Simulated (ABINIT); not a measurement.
# Zero-point renormalisation of the gap of SiC (scaled on purpose to 1.04 of the tabulated volume) by perturbation theory

Wanted: Fan–Migdal and Debye–Waller terms at the band edges of SiC (scaled on purpose to 1.04 of the tabulated volume), and their convergence with the wavevector mesh.

Program: ABINIT 10.8.3. Level of theory: DFT PBE, scalar-relativistic, plane waves, PseudoDojo norm-conserving pseudopotentials. Results are calculated unless marked as measured.

## 1. The starting structure

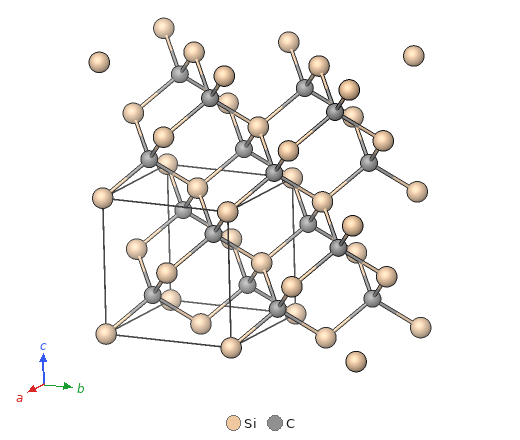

The cell as given, slightly off an axis (silicon light orange, carbon grey). 1×2×2 cells are drawn. This picture shows the conventional cell, with its axes. Bonds to atoms that aren't drawn are left out. Some periodic images of atoms are drawn too.

Coordinates:

```cif
data_structure
_symmetry_space_group_name_H-M 'F-43m'
_symmetry_Int_Tables_number 216
_cell_length_a 4.4153
_cell_length_b 4.4153
_cell_length_c 4.4153
_cell_angle_alpha 90.000
_cell_angle_beta 90.000
_cell_angle_gamma 90.000
_cell_volume 86.08
loop_
_atom_site_label
_atom_site_type_symbol
_atom_site_symmetry_multiplicity
_atom_site_Wyckoff_symbol
_atom_site_fract_x
_atom_site_fract_y
_atom_site_fract_z
_atom_site_occupancy
Si1 Si 4 a 0.00000 0.00000 0.00000 1
C1 C 4 d 0.25000 0.25000 0.75000 1
```

## 2. Ground state

The ground state, with its potential written out for the Sternheimer part of the self-energy.

Contents of gs.abi:

```
# ground state
tolvrs 1.0d-16
prtden 1
prtwf 1

# basis, mesh and filling
ecut 41.0
ngkpt 8 8 8
nshiftk 1
shiftk 0.0 0.0 0.0
istwfk *1
occopt 1
nband 4
nstep 100
diemac 9.0
prtebands 0
prtgsr 0

# cell and atoms
acell 3*1.0 Angstrom
rprim 
    -2.207674341 0.0 2.207674341
    0.0 2.207674341 2.207674341
    -2.207674341 2.207674341 0.0
ntypat 2
znucl 14 6
natom 2
typat 1 2
xred 
    0.0 0.0 0.0
    0.25 0.25 0.25
pp_dirpath "./pseudo"
pseudos "Si.upf, C.upf"

prtpot 1
```

Started as:

```bash
OMP_NUM_THREADS=1 mpirun -n 5 abinit gs.abi > gs.log
```

Numbers of over 12 decimals in the logs are rounded to 6 here.

Output:

```text
- input  file    -> gs.abi
- output file    -> gs.abo
- root for input  files -> gsi
- root for output files -> gso

 Symmetries : space group F-4 3 m (#216); Bravais cF (face-center cubic)
================================================================================
 Values of the parameters that define the memory need of the present run
     intxc =       0    ionmov =       0      iscf =       7    lmnmax =       6
     lnmax =       6     mgfft =      36  mpssoang =       3    mqgrid =    3001
[...]
0.04688    0.09375    0.04688    0.02344    0.01172
           xangst      0.0000000000E+00  0.0000000000E+00  0.0000000000E+00
[...]
xcart      0.0000000000E+00  0.0000000000E+00  0.0000000000E+00
                      -2.0859499398E+00  2.0859499398E+00  2.0859499398E+00
             xred      0.0000000000E+00  0.0000000000E+00  0.0000000000E+00
                       2.5000000000E-01  2.5000000000E-01  2.5000000000E-01
            znucl       14.00000    6.00000

================================================================================
[key lines of the parts left out:]
pressure_GPa:  -4.9233E+00
```

Wall time 7.3 s (5 MPI ranks of Intel Xeon at 2.80GHz (Skylake/Cascade Lake), shared host); peak memory 0.08 GiB; 35 s of CPU time.

This step gave:

```
free energy     : -279.4540 eV
volume per atom : 10.76 Å³
pressure        : -4.923 GPa
```

The run ends at a pressure of -4.92 GPa.

## 3. Linear response on the coarse mesh

Phonons and first-order potentials on the 4×4×4 mesh, with the field response for the long-range dipole terms.

Contents of dfpt.abi:

```
ndtset 9

# common to the responses
getwfk_filepath "gso_WFK"
nqpt 1
kptopt 3
rfphon 1
rfatpol 1 2
rfdir 1 1 1
tolvrs 1.0d-08
prtpot 1
prtwf 0
prepgkk 0

# d/dk
qpt1 0.0 0.0 0.0
kptopt1 2
rfphon1 0
rfelfd1 2
iscf1 -3
tolvrs1 0.0
tolwfr1 1.0d-18
prtwf1 1
prtpot1 0

# zone centre: displacements and field
qpt2 0.0 0.0 0.0
kptopt2 2
rfelfd2 3
getddk2 1

# the other wavevectors
qpt3 0.25 0.0 0.0
qpt4 0.5 0.0 0.0
qpt5 0.25 0.25 0.0
qpt6 0.5 0.25 0.0
qpt7 -0.25 0.25 0.0
qpt8 0.5 0.5 0.0
qpt9 -0.25 0.5 0.25
getwfq_filepath3 "gso_WFK"
getwfq_filepath4 "gso_WFK"
getwfq_filepath5 "gso_WFK"
getwfq_filepath6 "gso_WFK"
getwfq_filepath7 "gso_WFK"
getwfq_filepath8 "gso_WFK"
getwfq_filepath9 "gso_WFK"

# basis, mesh and filling
ecut 41.0
ngkpt 8 8 8
nshiftk 1
shiftk 0.0 0.0 0.0
istwfk *1
occopt 1
nband 4
nstep 100
diemac 9.0
prtebands 0
prtgsr 0

# cell and atoms
acell 3*1.0 Angstrom
rprim 
    -2.207674341 0.0 2.207674341
    0.0 2.207674341 2.207674341
    -2.207674341 2.207674341 0.0
ntypat 2
znucl 14 6
natom 2
typat 1 2
xred 
    0.0 0.0 0.0
    0.25 0.25 0.25
pp_dirpath "./pseudo"
pseudos "Si.upf, C.upf"
```

Started as:

```bash
OMP_NUM_THREADS=1 mpirun -n 5 abinit dfpt.abi > dfpt.log
```

Output:

```text
- input  file    -> dfpt.abi
- output file    -> dfpt.abo
- root for input  files -> dfpti
- root for output files -> dfpto

 DATASET    1 : space group F-4 3 m (#216); Bravais cF (face-center cubic)
================================================================================
 Values of the parameters that define the memory need for DATASET  1 (RF).
     intxc =       0      iscf =      -3    lmnmax =       6     lnmax =       6
     mgfft =      36  mpssoang =       3    mqgrid =    3001     natom =       2
[...]
[...]
                       outvars : Printing only first  50 k-points.
           xangst      0.0000000000E+00  0.0000000000E+00  0.0000000000E+00
[...]
xcart      0.0000000000E+00  0.0000000000E+00  0.0000000000E+00
                      -2.0859499398E+00  2.0859499398E+00  2.0859499398E+00
             xred      0.0000000000E+00  0.0000000000E+00  0.0000000000E+00
                       2.5000000000E-01  2.5000000000E-01  2.5000000000E-01
            znucl       14.00000    6.00000

================================================================================
```

The job ended after 28 min (5 MPI ranks; peak memory 0.14 GiB).

ε∞:

```
7.17 0.00 0.00
0.00 7.17 0.00
0.00 0.00 7.17
```

The ε∞ is isotropic, 7.17.

## 4. Bands for the sum, k-mesh 4×4×4

The sum over wavevectors needs wavefunctions at k + q, with a few empty bands.

Contents of nscf4_14.abi:

```
# bands on the mesh of the sum
iscf -2
getden_filepath "gso_DEN"
tolwfr 1.0d-16
nbdbuf 4
prtwf 1

# basis, mesh and filling
ecut 41.0
ngkpt 4 4 4
nshiftk 1
shiftk 0.0 0.0 0.0
istwfk *1
occopt 1
nband 18
nstep 100
diemac 9.0
prtebands 0
prtgsr 0

# cell and atoms
acell 3*1.0 Angstrom
rprim 
    -2.207674341 0.0 2.207674341
    0.0 2.207674341 2.207674341
    -2.207674341 2.207674341 0.0
ntypat 2
znucl 14 6
natom 2
typat 1 2
xred 
    0.0 0.0 0.0
    0.25 0.25 0.25
pp_dirpath "./pseudo"
pseudos "Si.upf, C.upf"
```

Started as:

```bash
OMP_NUM_THREADS=1 mpirun -n 5 abinit nscf4_14.abi > nscf4_14.log
```

Output:

```text
- input  file    -> nscf4_14.abi
- output file    -> nscf4_14.abo
- root for input  files -> nscf4_14i
- root for output files -> nscf4_14o

 Symmetries : space group F-4 3 m (#216); Bravais cF (face-center cubic)
================================================================================
 Values of the parameters that define the memory need of the present run
     intxc =       0    ionmov =       0      iscf =      -2    lmnmax =       6
     lnmax =       6     mgfft =      36  mpssoang =       3    mqgrid =    3001
[...]
typat      1  2
              wtk        0.01563    0.12500    0.06250    0.09375    0.37500    0.18750
                         0.04688    0.09375
           xangst      0.0000000000E+00  0.0000000000E+00  0.0000000000E+00
[...]
xcart      0.0000000000E+00  0.0000000000E+00  0.0000000000E+00
                      -2.0859499398E+00  2.0859499398E+00  2.0859499398E+00
             xred      0.0000000000E+00  0.0000000000E+00  0.0000000000E+00
                       2.5000000000E-01  2.5000000000E-01  2.5000000000E-01
            znucl       14.00000    6.00000

================================================================================
```

It took 5.7 s on 5 MPI ranks; peak memory 0.07 GiB.

Numbers from this step:

```yaml
gap_on_the_mesh_of_this_run: 1.396 eV
```

## 5. The electron–phonon self-energy, k-mesh 4×4×4, fine mesh 4×4×4

The Fan–Migdal and Debye–Waller terms at the band edges. High empty bands enter by the Sternheimer equation, and the divergence of polar coupling at the zone centre is integrated analytically.

Contents of eph_q4.abi:

```
# electron-phonon self-energy
optdriver 7
eph_task 4
getddb_filepath "merged_DDB"
getdvdb_filepath "merged_DVDB"
getwfk_filepath "nscf4_14o_WFK"
getpot_filepath "gso_POT"
ddb_ngqpt 4 4 4
eph_ngqpt_fine 4 4 4
eph_stern 1
eph_intmeth 1
zcut 0.01 eV
tmesh 0.0 100.0 9
gw_qprange 0
symsigma 1
eph_frohl_ntheta 12
nfreqsp 241
freqspmax 2.4 eV
prtphdos 0
mixprec 1
boxcutmin 1.1
tolwfr 1.0d-14

# basis, mesh and filling
ecut 41.0
ngkpt 4 4 4
nshiftk 1
shiftk 0.0 0.0 0.0
istwfk *1
occopt 1
nband 14
nstep 100
diemac 9.0
prtebands 0
prtgsr 0

# cell and atoms
acell 3*1.0 Angstrom
rprim 
    -2.207674341 0.0 2.207674341
    0.0 2.207674341 2.207674341
    -2.207674341 2.207674341 0.0
ntypat 2
znucl 14 6
natom 2
typat 1 2
xred 
    0.0 0.0 0.0
    0.25 0.25 0.25
pp_dirpath "./pseudo"
pseudos "Si.upf, C.upf"
```

Contents of mrgddb.in:

```
merged_DDB
merged
8
dfpto_DS2_DDB
dfpto_DS3_DDB
dfpto_DS4_DDB
dfpto_DS5_DDB
dfpto_DS6_DDB
dfpto_DS7_DDB
dfpto_DS8_DDB
dfpto_DS9_DDB
```

Contents of mrgdv.in:

```
merged_DVDB
merged
28
dfpto_DS2_POT1
dfpto_DS2_POT4
dfpto_DS3_POT1
dfpto_DS3_POT2
dfpto_DS3_POT4
dfpto_DS3_POT5
dfpto_DS4_POT1
dfpto_DS4_POT2
dfpto_DS4_POT4
dfpto_DS4_POT5
dfpto_DS5_POT1
dfpto_DS5_POT4
dfpto_DS6_POT1
dfpto_DS6_POT2
dfpto_DS6_POT3
dfpto_DS6_POT4
dfpto_DS6_POT5
dfpto_DS6_POT6
dfpto_DS7_POT1
dfpto_DS7_POT3
dfpto_DS7_POT4
dfpto_DS7_POT6
dfpto_DS8_POT1
dfpto_DS8_POT4
dfpto_DS9_POT1
dfpto_DS9_POT2
dfpto_DS9_POT4
dfpto_DS9_POT5
```

Started as:

```bash
OMP_NUM_THREADS=1 mpirun -n 5 abinit eph_q4.abi > eph_q4.log
```

Output:

```text
- input  file    -> eph_q4.abi
- output file    -> eph_q4.abo
- root for input  files -> eph_q4i
- root for output files -> eph_q4o

 Symmetries : space group F-4 3 m (#216); Bravais cF (face-center cubic)
================================================================================
 Values of the parameters that define the memory need of the present run
     intxc =       0    ionmov =       0      iscf =       7    lmnmax =       6
     lnmax =       6     mgfft =      20  mpssoang =       3    mqgrid =    3001
[...]
tolwfr      1.00000000E-14
            tmesh      0.00000000E+00  1.00000000E+02  9.00000000E+00
            typat      1  2
           xangst      0.0000000000E+00  0.0000000000E+00  0.0000000000E+00
[...]
xcart      0.0000000000E+00  0.0000000000E+00  0.0000000000E+00
                      -2.0859499398E+00  2.0859499398E+00  2.0859499398E+00
             xred      0.0000000000E+00  0.0000000000E+00  0.0000000000E+00
                       2.5000000000E-01  2.5000000000E-01  2.5000000000E-01
             zcut      3.67493222E-04 Hartree
            znucl       14.00000    6.00000

================================================================================
```

The job ended after 5.1 s (5 MPI ranks; peak memory 0.08 GiB).

Bands 1 to 4 are filled; E_QP and Z are left blank where the level sits near a pole and the linearised equation fails. Self energy, by row:

| T (K) | k1 | k2 | k3 | band | E_KS (eV) | E_QP (eV) | E_QP - E_KS (eV) | Re Sigma(E_KS) (eV) | Im Sigma(E_KS) (eV) | Z | Fan-Migdal (eV) | Debye-Waller (eV) |
| --- | --- | --- | --- | --- | --- | --- | --- | --- | --- | --- | --- | --- |
| 0 | 0 | 0 | 0 | 2 | 6.45 | 6.559 | 0.108 | 0.139 | -0.001 | 0.782 | -1.304 | 1.443 |
| 0 | 0 | 0 | 0 | 3 | 6.45 | 6.559 | 0.108 | 0.139 | -0.001 | 0.782 | -1.304 | 1.443 |
| 0 | 0 | 0 | 0 | 4 | 6.45 | 6.559 | 0.108 | 0.139 | -0.001 | 0.782 | -1.304 | 1.443 |
| 0 | 0 | 0 | 0 | 5 | 12.22 | - | - | 0.099 | -0.13 | - | -0.169 | 0.268 |
| 300 | 0 | 0 | 0 | 2 | 6.45 | 6.566 | 0.115 | 0.15 | -0.001 | 0.767 | -1.669 | 1.82 |
| 300 | 0 | 0 | 0 | 3 | 6.45 | 6.566 | 0.115 | 0.15 | -0.001 | 0.767 | -1.669 | 1.82 |
| 300 | 0 | 0 | 0 | 4 | 6.45 | 6.566 | 0.115 | 0.15 | -0.001 | 0.767 | -1.669 | 1.82 |
| 300 | 0 | 0 | 0 | 5 | 12.22 | - | - | 0.095 | -0.134 | - | -0.246 | 0.341 |
| 600 | 0 | 0 | 0 | 2 | 6.45 | 6.583 | 0.132 | 0.188 | -0.001 | 0.706 | -2.584 | 2.772 |
| 600 | 0 | 0 | 0 | 3 | 6.45 | 6.583 | 0.132 | 0.188 | -0.001 | 0.706 | -2.584 | 2.772 |
| 600 | 0 | 0 | 0 | 4 | 6.45 | 6.583 | 0.132 | 0.188 | -0.001 | 0.706 | -2.584 | 2.772 |
| 600 | 0 | 0 | 0 | 5 | 12.22 | - | - | 0.104 | -0.153 | - | -0.418 | 0.522 |
| 0 | 0.5 | 0.5 | 0 | 3 | 3.337 | 3.414 | 0.077 | 0.092 | -0.002 | 0.831 | -0.791 | 0.883 |
| 0 | 0.5 | 0.5 | 0 | 4 | 3.337 | 3.414 | 0.077 | 0.092 | -0.002 | 0.831 | -0.791 | 0.883 |
| 0 | 0.5 | 0.5 | 0 | 5 | 7.847 | 7.756 | -0.091 | -0.14 | -0.006 | 0.648 | -0.21 | 0.07 |
| 300 | 0.5 | 0.5 | 0 | 3 | 3.337 | 3.419 | 0.082 | 0.101 | -0.002 | 0.81 | -1.016 | 1.117 |
| 300 | 0.5 | 0.5 | 0 | 4 | 3.337 | 3.419 | 0.082 | 0.101 | -0.002 | 0.81 | -1.016 | 1.117 |
| 300 | 0.5 | 0.5 | 0 | 5 | 7.847 | 7.756 | -0.091 | -0.146 | -0.006 | 0.622 | -0.243 | 0.097 |
| 600 | 0.5 | 0.5 | 0 | 3 | 3.337 | 3.426 | 0.09 | 0.121 | -0.003 | 0.738 | -1.584 | 1.706 |
| 600 | 0.5 | 0.5 | 0 | 4 | 3.337 | 3.426 | 0.09 | 0.121 | -0.003 | 0.738 | -1.584 | 1.706 |
| 600 | 0.5 | 0.5 | 0 | 5 | 7.847 | 7.76 | -0.087 | -0.163 | -0.009 | 0.532 | -0.322 | 0.159 |

Non-adiabatic Allen-Heine-Cardona theory, fixed cell. The shift of the fundamental gap, on the mass shell by temperature:

| temperature (K) | shift of the fundamental gap, on the mass shell (meV) |
| --- | --- |
| 0 | -279 |
| 100 | -279 |
| 200 | -285 |
| 300 | -296 |
| 400 | -312 |
| 500 | -331 |
| 600 | -351 |
| 700 | -372 |
| 800 | -395 |

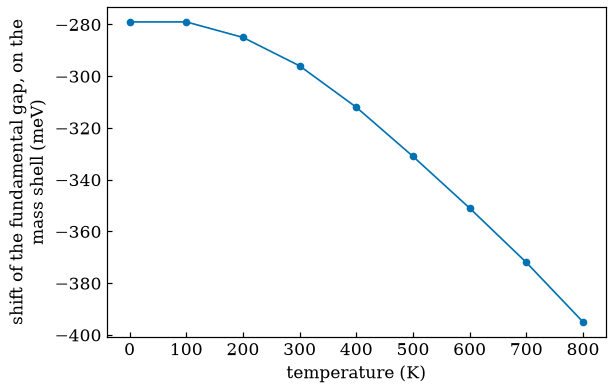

Shift of the fundamental gap, on the mass shell against temperature.

## 6. The electron–phonon self-energy, k-mesh 8×8×8, fine mesh 8×8×8

A denser mesh for the sum, with the potentials interpolated from the coarse one.

eph_q8.abi, as its differences from eph_q4.abi of step 5:

```diff
@@ -5,6 +5,6 @@
 getdvdb_filepath "merged_DVDB"
-getwfk_filepath "nscf4_14o_WFK"
+getwfk_filepath "nscf8_14o_WFK"
 getpot_filepath "gso_POT"
 ddb_ngqpt 4 4 4
-eph_ngqpt_fine 4 4 4
+eph_ngqpt_fine 8 8 8
 eph_stern 1
@@ -25,3 +25,3 @@
 ecut 41.0
-ngkpt 4 4 4
+ngkpt 8 8 8
 nshiftk 1
```

Started as:

```bash
OMP_NUM_THREADS=1 mpirun -n 5 abinit eph_q8.abi > eph_q8.log
```

Output:

```text
- input  file    -> eph_q8.abi
- output file    -> eph_q8.abo
- root for input  files -> eph_q8i
- root for output files -> eph_q8o

 Symmetries : space group F-4 3 m (#216); Bravais cF (face-center cubic)
================================================================================
 Values of the parameters that define the memory need of the present run
     intxc =       0    ionmov =       0      iscf =       7    lmnmax =       6
     lnmax =       6     mgfft =      20  mpssoang =       3    mqgrid =    3001
[...]
tolwfr      1.00000000E-14
            tmesh      0.00000000E+00  1.00000000E+02  9.00000000E+00
            typat      1  2
           xangst      0.0000000000E+00  0.0000000000E+00  0.0000000000E+00
[...]
xcart      0.0000000000E+00  0.0000000000E+00  0.0000000000E+00
                      -2.0859499398E+00  2.0859499398E+00  2.0859499398E+00
             xred      0.0000000000E+00  0.0000000000E+00  0.0000000000E+00
                       2.5000000000E-01  2.5000000000E-01  2.5000000000E-01
             zcut      3.67493222E-04 Hartree
            znucl       14.00000    6.00000

================================================================================
```

Run time: 13 s. Hardware: 5 MPI ranks; peak memory 0.11 GiB.

Bands 1 to 4 are filled; E_QP and Z are left blank where the level sits near a pole and the linearised equation fails. Self energy, by row:

| T (K) | k1 | k2 | k3 | band | E_KS (eV) | E_QP (eV) | E_QP - E_KS (eV) | Re Sigma(E_KS) (eV) | Im Sigma(E_KS) (eV) | Z | Fan-Migdal (eV) | Debye-Waller (eV) |
| --- | --- | --- | --- | --- | --- | --- | --- | --- | --- | --- | --- | --- |
| 0 | 0 | 0 | 0 | 2 | 6.45 | 6.551 | 0.1 | 0.116 | -0.001 | 0.862 | -1.355 | 1.471 |
| 0 | 0 | 0 | 0 | 3 | 6.45 | 6.551 | 0.1 | 0.116 | -0.001 | 0.862 | -1.355 | 1.471 |
| 0 | 0 | 0 | 0 | 4 | 6.45 | 6.551 | 0.1 | 0.116 | -0.001 | 0.862 | -1.355 | 1.471 |
| 0 | 0 | 0 | 0 | 5 | 12.22 | - | - | -0.061 | -0.022 | - | -0.334 | 0.274 |
| 300 | 0 | 0 | 0 | 2 | 6.45 | 6.56 | 0.109 | 0.132 | -0.002 | 0.829 | -1.796 | 1.928 |
| 300 | 0 | 0 | 0 | 3 | 6.45 | 6.56 | 0.109 | 0.132 | -0.002 | 0.829 | -1.796 | 1.928 |
| 300 | 0 | 0 | 0 | 4 | 6.45 | 6.56 | 0.109 | 0.132 | -0.002 | 0.829 | -1.796 | 1.928 |
| 300 | 0 | 0 | 0 | 5 | 12.22 | - | - | -0.075 | -0.025 | - | -0.436 | 0.361 |
| 600 | 0 | 0 | 0 | 2 | 6.45 | 6.58 | 0.129 | 0.181 | -0.004 | 0.712 | -2.803 | 2.984 |
| 600 | 0 | 0 | 0 | 3 | 6.45 | 6.58 | 0.129 | 0.181 | -0.004 | 0.712 | -2.803 | 2.984 |
| 600 | 0 | 0 | 0 | 4 | 6.45 | 6.58 | 0.129 | 0.181 | -0.004 | 0.712 | -2.803 | 2.984 |
| 600 | 0 | 0 | 0 | 5 | 12.22 | - | - | -0.11 | -0.034 | - | -0.671 | 0.562 |
| 0 | 0.5 | 0.5 | 0 | 3 | 3.337 | 3.354 | 0.017 | 0.032 | -0.042 | 0.549 | -0.869 | 0.901 |
| 0 | 0.5 | 0.5 | 0 | 4 | 3.337 | 3.354 | 0.017 | 0.032 | -0.042 | 0.549 | -0.869 | 0.901 |
| 0 | 0.5 | 0.5 | 0 | 5 | 7.847 | 7.775 | -0.072 | -0.079 | -0.001 | 0.91 | -0.151 | 0.072 |
| 300 | 0.5 | 0.5 | 0 | 3 | 3.337 | 3.353 | 0.017 | 0.033 | -0.045 | 0.503 | -1.151 | 1.184 |
| 300 | 0.5 | 0.5 | 0 | 4 | 3.337 | 3.353 | 0.017 | 0.033 | -0.045 | 0.503 | -1.151 | 1.184 |
| 300 | 0.5 | 0.5 | 0 | 5 | 7.847 | 7.769 | -0.078 | -0.087 | -0.001 | 0.898 | -0.191 | 0.104 |
| 600 | 0.5 | 0.5 | 0 | 3 | 3.337 | - | - | 0.038 | -0.057 | - | -1.799 | 1.837 |
| 600 | 0.5 | 0.5 | 0 | 4 | 3.337 | - | - | 0.038 | -0.057 | - | -1.799 | 1.837 |
| 600 | 0.5 | 0.5 | 0 | 5 | 7.847 | 7.753 | -0.094 | -0.109 | -0.002 | 0.857 | -0.282 | 0.172 |

Non-adiabatic Allen-Heine-Cardona theory, fixed cell. Shift of the fundamental gap, on the mass shell against temperature:

| temperature (K) | shift of the fundamental gap, on the mass shell (meV) |
| --- | --- |
| 0 | -195 |
| 100 | -196 |
| 200 | -204 |
| 300 | -219 |
| 400 | -239 |
| 500 | -263 |
| 600 | -290 |
| 700 | -319 |
| 800 | -349 |

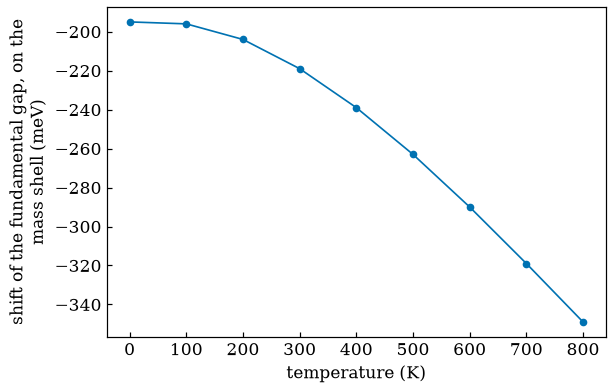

Shift of the fundamental gap, on the mass shell, plotted against temperature.

On the mass shell the zero-point shift moves by +84 meV from the mesh before.

[end of part 1 of 2]

[Launcher and loader lines and one remark on files are left out of these logs.]

[Logs are printed without paths, hosts, clocks, repeated set-up lines and the standing remarks that a program may print on its own settings, such as how far it seeks lower states.]

[Hosts, paths, dates, database ids (printed as entryN), source tags and the programs' standing remarks are cut or masked in the printed files.]
